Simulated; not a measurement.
# The substitutional impurity B_Si in SiC (F-43m) at charge +1, part 2 of 2

Aim: the structure, spin and electronic states of B_Si in SiC (F-43m) with charge +1. The model is a cell of 54 host atoms with 1 Si taken out and 1 B put in.

Plane-wave PAW DFT, r2SCAN; relaxation and single points of a defect supercell at fixed charge in a uniform background.

So far: Starting point; Relaxation, r2SCAN.

## Step 2: Relaxation, r2SCAN (continued)

Level of this step: plane-wave PAW DFT, r2SCAN; relaxation of all atoms of a defect supercell at fixed charge in a uniform background; PAW set soft_1.

Step by step:

```
step  energy less that of the first step (eV)  largest force component (eV/Å)
   1                                   0.0000                          2.8484
   2                                  -1.6148                          1.0558
   3                                  -2.0359                          0.0823
   4                                  -2.0391                          0.0564
   5                                  -2.0396                          0.0316
   6                                  -2.0399                          0.0054
```

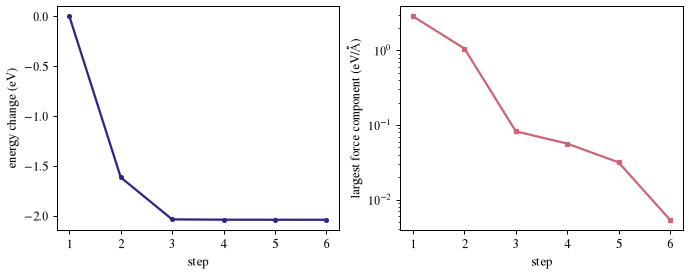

Energy and largest force along the relaxation.

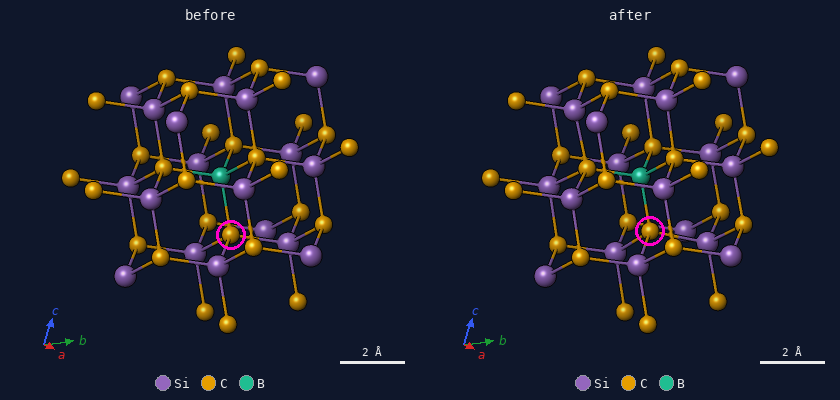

Before and after: the atoms that start within 5 Å of the centre. C34, which moves most, is ringed if it is among them.

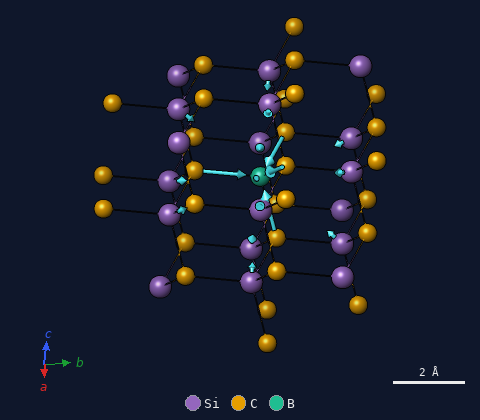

Displacements in the relaxation from the typed sites near the centre, exaggerated, the mean shift taken out; the longest in the cell stands for 0.12 Å.

The atoms that moved most (Å, from the sites as typed, ahead of the random displacement, the mean shift of all atoms taken out):

```
atom      dx      dy      dz  length
 C34   0.068   0.069  -0.066   0.117
 C18  -0.066   0.069   0.069   0.117
 C30   0.068  -0.066   0.068   0.117
 C36  -0.063  -0.063  -0.063   0.109
Si53  -0.002  -0.023  -0.023   0.033
Si23  -0.023  -0.002  -0.023   0.032
Si31  -0.023  -0.023  -0.002   0.032
 Si5  -0.022   0.021   0.001   0.031
```

The largest force component ends at 0.0054 eV/Å, within the tolerance of 0.02 eV/Å. The energy fell by 2.04 eV, counted from the randomly displaced start.

Neighbours of B35 at the end:

```
atom  distance (Å)
 C34         1.764
 C18         1.764
 C30         1.764
 C36         1.792
Si33         3.038
Si29         3.038
Si17         3.038
 Si5         3.050
Si21         3.050
Si13         3.050
Si51         3.050
Si25         3.050
Si47         3.050
Si53         3.060
Si23         3.060
Si31         3.060
```

## Step 3: Levels and charges at this geometry

This run also reports how far each state near the gap is spread, and the spin density at the nuclei.

The input, qp1_M2.point/input.yaml:

```yaml
crystal:
  checkpoint: "../qp1_M2.relax.run"
  host: checkpoint
total_charge: 1
basis:
  ecutwfc: 500
  xc_grid: 2
hamiltonian:
  xc: r2scan
  pseudopotentials: { kind: paw, paw: { folder: soft_1 } }
kpoints:
  mp_grid: { grid: [2, 2, 2], shift: [0.5, 0.5, 0.5] }
magnetization:
  spin_polarized: true
  initial_magnetization: 2
  spin_locking: { lock_magnetization: hard }
scf:
  occupations: { method: fixed }
  max_iter: 60
output:
  forces: true
  eigenvalues: true
  charged_corrections:
    epsilon: 7.06
    static_epsilon: 10.43
    defect_position: [0.333333, 0.666667, 0.666667]
  eigenstates: { localisation: true }
  populations: true
  efg: {}
checkpoint:
  read: "../qp1_M2.relax.run"
  write: "../qp1_M2.point.run"
  compress: false
  write_wavefunctions: false
  write_every: 100000
```

On the command line:

```sh
$ dft run input.yaml --threads 4 --pin off --max-ram 7536MiB --backend cpu --events-out ev --progress --plain --runs-dir out
```

Numbers of over 12 decimals in the logs are rounded to 6 here.

Output:

```text
[...]
crystal.checkpoint: the structure is that of <dir>, a `relax` run, at its step 6: its result, under r2scan at a charge of 1 e; 54 atoms read, 0 with a starting moment; crystal.structure_sha256 for this input is
[...]
Crystal: 54 atoms, lattice volume = 558.142 Å³
Basis set: ecut = 500 eV, 14163 PW (Γ), exchange–correlation on 144×144×144 points (8 copies of the dense FFT grid, shifted against one another)
Bands: 162, of which v1, the nominal top of the filled ones, is band 107 counted from 1 (106 counted from 0)
Symmetry: 1 space group operations
[...]
k-points: 4 of 8 (time reversal used)
[...]
Stability of the state it starts from, as read at its close in the collinear treatment: not read, because the mixer in use, unlike msr1, does not test its closes by its own steps (another_mixer); its run was given moments
Starting moments: Σ|m| = 2 μB on 54 of 54 sites; this step starts from the density that it was given
[...]
SCF iter   1: F=—  HF=-23589.554825 eV  |F-HF|=—  |Δ(HF+E_count)|=         —  Δρ=4.05e-7 (↑4.02e-7 ↓4.05e-7)  dr2=2.87e-9  dr2_τ=1.04e-11  dr2_m=1.86e-12  M=2.000 μB ∫|m|=2.217 μB  β_m=1.20  ethr=4.24e-12  ⟨swp⟩=3.5  Hψ=3051  notcnv=0
[...]
SCF iter   2: F=-23589.554825 eV  HF=-23589.554825 eV  |F-HF|=5.46e-10  |Δ(HF+E_count)|=  4.84e-10  Δρ=3.08e-7 (↑3.08e-7 ↓3.07e-7)  dr2=1.72e-9  dr2_τ=5.31e-12  dr2_m=7.42e-14  M=2.000 μB ∫|m|=2.217 μB  ethr=1.34e-12  ⟨swp⟩=1.1  Hψ=1329  notcnv=0
SCF 1 converged in 2 iterations: F = -23589.554825 eV  dr2 = 1.72e-9
[...]
this state was not tested for a lower state beside it, because the mixer in use, unlike msr1, does not test its closes by its own steps (another_mixer; see scf.mixing.algorithm and scf.lower_state_search)
SCF converged after 2 iterations
Magnetization: 2.0000 μB (108.0000 up, 106.0000 down)
Absolute magnetization: 2.2215 μB (∫|ρ↑−ρ↓|, with the PAW one-centre terms)
[...]
Per-site moments (μB) at R_I (Å): [(0.00101176, 0.777768), (0.027696, 0.777768), (0.00117757, 0.777627), [... 51 left out ...]
Free energy (F): -23589.554825 eV
[...]
Internal energy: -23589.554825 eV  (E = F + TS)
E sigma→0 (E₀):  -23589.554825 eV
Fermi energy:    9.027712 (↑ 9.112720, ↓ 8.677162) eV
[...]
--- Forces (eV/Å), atoms counted from 1 ---
  atom   1  Si     0.00116113     0.00073773     0.00180854
  atom   2  C     -0.00153507    -0.00045250    -0.00003918
  [... 2 atoms left out ...]
  atom   5  Si     0.00368406     0.00077252     0.00073679
  [... 12 atoms left out ...]
  atom  18  C     -0.00386810    -0.00147049     0.00044438
  [... 2 atoms left out ...]
  atom  21  Si    -0.00022450     0.00056550    -0.00039556
  [... 1 atom left out ...]
  atom  23  Si    -0.00538827    -0.00099362    -0.00300761
  [... 6 atoms left out ...]
  atom  30  C      0.00051178    -0.00049356     0.00339983
  [... 2 atoms left out ...]
  atom  33  Si     0.00063045     0.00080358    -0.00012384
  atom  34  C      0.00138726     0.00073117    -0.00047164
  atom  35  B     -0.00194191    -0.00100371    -0.00260572
  atom  36  C      0.00478166     0.00380718     0.00468484
  [... 16 atoms left out ...]
  atom  53  Si     0.00177002    -0.00079289     0.00034466
  [... 1 atom left out ...]
  max |Σ_I F_I| component: 1.71e-3 eV/Å
--- PAW observables at the nuclei: V_zz in 10²¹ V/m², potentials from the cell's mean, atoms counted from 1 ---
  [... 8 lines on atoms farther from the defect left out ...]
  atom   5  Si V_zz =    +0.706594   η = 0.6131   by run symmetry: allowed
            electrostatic potential = -1361.230828 V   contact ρ = 12851.015468 e/Å³   contact ρ_s (e/Å³): all electrons -0.164007, valence -0.156582
  [... 24 lines on atoms farther from the defect left out ...]
  atom  18  C  V_zz =    +0.319971   η = 0.6504   by run symmetry: allowed
[...]
atom  21  Si V_zz =    +0.702754   η = 0.6091   by run symmetry: allowed
[...]
atom  23  Si V_zz =    +0.815132   η = 0.5752   by run symmetry: allowed
[...]
atom  30  C  V_zz =    +0.320101   η = 0.6381   by run symmetry: allowed
[...]
atom  33  Si V_zz =    +0.644092   η = 0.3539   by run symmetry: allowed
[...]
atom  34  C  V_zz =    +0.317919   η = 0.6462   by run symmetry: allowed
[...]
atom  35  B  V_zz =    +0.190584   η = 0.0105   by run symmetry: allowed
[...]
atom  36  C  V_zz =    +0.716866   η = 0.0016   by run symmetry: allowed
[...]
atom  53  Si V_zz =    +0.825114   η = 0.5684   by run symmetry: allowed
[...]
--- Charged-cell corrections in eV (Makov–Payne, q = +1.000 e, ε = 7.060 of the electrons, 10.430 with the ions) ---
[...]
E_corr1          = +0.357746  (monopole, q²α_M/2εL)
  F Makov-Payne    = n/a  (the rows are of the electrons' constant alone; dft place-levels tells what screens the charge)
[...]
--- Band table (eV; the first three rows and the last of 8) ---
[...]
[... further k-points left out ...]
--- Löwdin populations: 54 sites ---
  site symbol       q [e]    m [muB]
     0     Si      2.9337    -0.0067
     1      C      4.9473     0.0444
  [... 2 atoms left out ...]
     4     Si      2.9479    -0.0092
  [... 12 atoms left out ...]
    17      C      4.7484     0.1490
  [... 2 atoms left out ...]
    20     Si      2.9480    -0.0092
  [... 1 atom left out ...]
    22     Si      2.9479    -0.0104
  [... 6 atoms left out ...]
    29      C      4.7484     0.1490
  [... 2 atoms left out ...]
    32     Si      2.9473    -0.0072
    33      C      4.7484     0.1490
    34      B      2.8990     0.0085
    35      C      4.7491     0.1638
  [... 16 atoms left out ...]
    52     Si      2.9479    -0.0104
  [... 1 atom left out ...]
  spilling = 0.009655 (of n_electrons = 214.000000)
```

Elapsed: 49 s, on 4 threads of Arm Neoverse V1, shared host; peak memory 2.7 GiB; 3.2 min of CPU time.

States next to the filling edge at the first k-point, on the run's own zero (eigenstates.tsv). The participation number counts the atoms that a state is spread over, of 54; bands count from 0.

```
spin  band  energy (eV)  occupation  participation  largest share on  share
down   100        8.426        1.00           36.9               C18   0.04
down   101        8.450        1.00           37.2               C36   0.06
down   102        8.450        1.00           37.2               C36   0.06
down   103        8.676        1.00           40.9               C36   0.04
down   104        8.677        1.00           41.2               C36   0.04
down   105        8.677        1.00           26.7               C36   0.11
down   106        9.257        0.00           35.1               C34   0.06
down   107        9.257        0.00           35.1               C30   0.06
down   108       12.140        0.00           49.4               Si3   0.03
down   109       12.140        0.00           49.4               Si7   0.03
down   110       12.159        0.00           49.5               Si9   0.03
  up   102        8.332        1.00           37.5               C36   0.06
  up   103        8.500        1.00           31.4               C36   0.09
  up   104        8.557        1.00           41.5               C40   0.04
  up   105        8.558        1.00           41.5                C2   0.04
  up   106        9.112        1.00           37.6               C34   0.05
  up   107        9.113        1.00           37.5               C30   0.05
  up   108       12.121        0.00           49.4               Si3   0.03
  up   109       12.121        0.00           49.4               Si7   0.03
  up   110       12.139        0.00           49.5               Si9   0.03
  up   111       12.861        0.00           50.4              Si11   0.03
  up   112       12.880        0.00           50.3              Si49   0.03
```

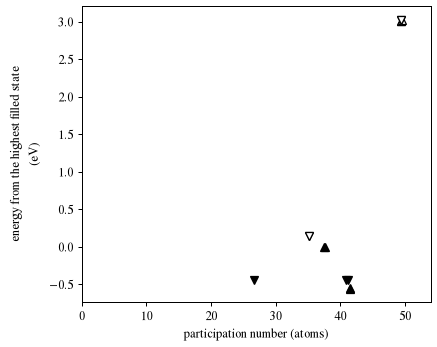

States next to the filling edge at the first k-point: energy against spread. Filled marks are occupied, open marks empty; triangles up and down are the spins.

Under r2SCAN at the first k-point of a 2×2×2 shifted mesh, the highest filled state is spin up, spread over 38 of 54 atoms, and the lowest empty one, 0.14 eV above it, is spin down, spread over 35 of 54 atoms.

Valence electrons by atom (Löwdin), nearest atoms first, with the excess over far atoms of the same element, which can also hold differences between inequivalent host sites (the log counts sites from 0):

```
atom  distance from the centre (Å)  electrons  excess
 B35                          0.01      2.899       -
 C34                          1.77      4.748  -0.189
 C18                          1.77      4.748  -0.189
 C30                          1.77      4.748  -0.189
 C36                          1.78      4.749  -0.188
Si21                          3.05      2.948   0.012
Si23                          3.05      2.948   0.012
Si53                          3.05      2.948   0.012
```

The largest moments in the atoms' spheres: C36 0.10, C30 0.09, C18 0.09, C34 0.09, C54 0.05, C24 0.05 μB.

Contact couplings A = (2/3) μ0 ge μB gN μN ρs / (2S h), for each element's most abundant magnetic isotope:

```
atom  isotope  distance from the centre (Å)  contact spin density (e/Å³)  A (MHz)
 C36      13C                          1.78                        0.165     13.7
 B35      11B                          0.01                       -0.122    -13.0
Si53     29Si                          3.05                       -0.176     11.6
Si23     29Si                          3.05                       -0.176     11.6
Si31     29Si                          3.05                       -0.176     11.6
 Si5     29Si                          3.05                       -0.164     10.8
Si21     29Si                          3.05                       -0.164     10.8
Si51     29Si                          3.05                       -0.164     10.8
Si47     29Si                          3.05                       -0.164     10.8
Si13     29Si                          3.05                       -0.164     10.8
```

From the caveats of place-levels on the r2SCAN run of this state at a 2×2×2 shifted mesh, each cut to its opening words:

- charge +1 (2 μB): it parts from the run at its places by a charge that spreads by about 2.2 Å along one vector (1.3 Å or more is wide), by its potential at epsilon 7.06, taken [...]
- charge +1 (2 μB): its alignment with the host at atomic sites is doubtful: the mean over the far sites moves by -0.0672 eV from their farther parts to their nearer, more than [...]
- charge +1 (2 μB): its moments are held at its close (magnetization.spin_locking), by a field of 0.017 eV a Bohr magneton, and its energy and levels are of the state that this [...]
- charge +1 (2 μB): flagged: stability check not made

## Step 4: Outcome

```yaml
charge: +1
total_moment: 2.00 μB, locked in the input
energy_over_the_lowest_state_of_this_charge_uncorrected: 0.14 eV
energy_gained_in_the_first_finished_relaxation_of_this_state_as_set_up: 2.04 eV, from the randomly displaced start
largest_displacement_from_the_ideal_sites: 0.12 Å
neighbours_of_b35: C 1.76, C 1.76, C 1.76, C 1.79, Si 3.04, Si 3.04, Si 3.04, Si 3.05, Si 3.05, Si 3.05, Si 3.05, Si 3.05, Si 3.05, Si 3.06 Å
move_of_b35_off_its_site: 0.02 Å
highest_filled_state_at_the_first_k_point: spin up, spread over 38 of 54 atoms
lowest_empty_state_at_the_first_k_point: 0.14 eV above it, spin down, spread over 35 of 54 atoms
largest_moment_in_an_atom_s_sphere: 0.10 μB on C36
```

What this shows: At charge +1 the cell relaxes by 2.04 eV from its start (a figure that depends in part on that start) in its first finished relaxation; after the last one (r2SCAN) atoms stand up to 0.12 Å from the ideal sites; at the first k-point the highest filled state is spread over 38 of 54 atoms and the lowest empty one lies 0.14 eV above it. place-levels (r2SCAN) holds charge +1 at 0 μB (lowest) and 2 μB (0.14 eV over the lowest), and puts (+1/0) at -0.03 eV (with band filling) above the valence top, with a gap of 1.71 eV. Another run of this charge, with another spin or start, lies 0.14 eV lower under r2SCAN at a 2×2×2 shifted mesh, a margin that sampling or further relaxation can turn. The energy fell by 2.040 eV from the randomly displaced start; against the sites as typed, C34 ends farthest off, by 0.12 Å, once the mean shift is taken out. Under r2SCAN the spin or a carrier reads as spread out; as far as it is, those hyperfine couplings shrink as the cell grows and aren't those of a centre alone. What this leaves open: r2SCAN makes the gap too small and tends to spread out bound carriers.

[Logs are printed without paths, hosts, clocks, repeated set-up lines and the standing remarks that a program may print on its own settings, such as how far it seeks lower states.]

[Hosts, paths, dates, database ids (printed as entryN), source tags and the programs' standing remarks are cut or masked in the printed files.]

[A defect's name tells the site on which it was built; relaxed atoms can leave that site.]

[For some hosts the program warned that the k-mesh of the response run may be too coarse for force constants and the static dielectric constant; such warnings are not shown here.]
